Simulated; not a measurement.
# MoS2: the cost of one run

Program: an electronic-structure code. Level of theory: DFT PBEsol+U (U_eff = 6 eV on Mo d), plane waves, PAW. These are calculated values, not measurements.

The COD entry's cell or inner coordinates are ideal or old and differ from later refinements, so a difference from it is no clean test against experiment.

## (1) The starting structure

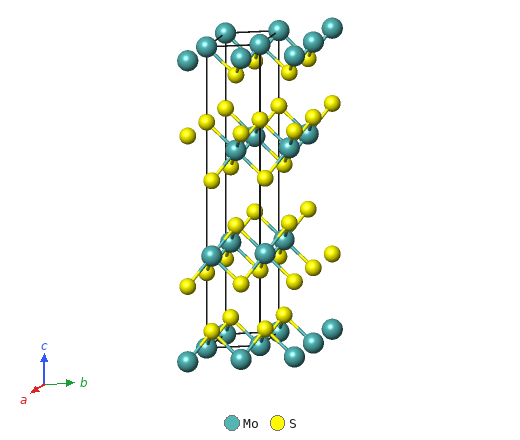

The starting structure, seen slightly off an axis (molybdenum teal, sulfur yellow). 2×2×1 cells are drawn. Atoms on the faces are drawn again on the opposite ones. The cell drawn here is the conventional one.

As a file:

```xyz
3
Lattice="1.5855 0.9154 6.1150 -1.5855 0.9154 6.1150 0.0000 -1.8308 6.1150" Properties=species:S:1:pos:R:3 pbc="T T T"
Mo    0.0000    0.0000    0.0000
S     0.0000    0.0000   13.7587
S     0.0000    0.0000    4.5862
```

Magnetic order typed: ferromagnetic.

## (2) From atoms, symmetry kept, no search

Input file input.yaml:

```yaml
crystal:
  lattice:
    - [1.58550029, 0.91538902, 6.11499825]
    - [-1.58550029, 0.91538902, 6.11499825]
    - [0.0, -1.83077804, 6.11499825]
  atoms:
    - { symbol: Mo, position: [0.0, 0.0, 0.0], spin: 2.0 }
    - { symbol: S, position: [0.75, 0.75, 0.75] }
    - { symbol: S, position: [0.25, 0.25, 0.25] }
basis:
  ecutwfc: 420
  ecutrho_ratio: 4
kpoints:
  mp_grid: { grid: [7, 7, 7] }
hamiltonian:
  xc: pbesol
  hubbard: { sites: [{ site: 0, l: d, u_eff: 6.0 }] }
scf:
  occupations: { method: gaussian, width: 0.05 }
  lower_state_search: "off"
  max_iter: 150
output:
  forces: true
  stress: true
  eigenvalues: true
  populations: true
  hubbard: { sites: [{ site: 0, l: d }] }
magnetization:
  spin_polarized: true
```

Started as:

```console
$ dft run input.yaml --threads 2 --pin off --max-ram 3072MiB --backend cpu --events-out ev --progress --plain --runs-dir out
```

**Question.** How long does this run take on 2 threads of Arm Neoverse N1, shared host, and how much memory does it need?

About 9.7 s, with a peak of 0.4 GiB.
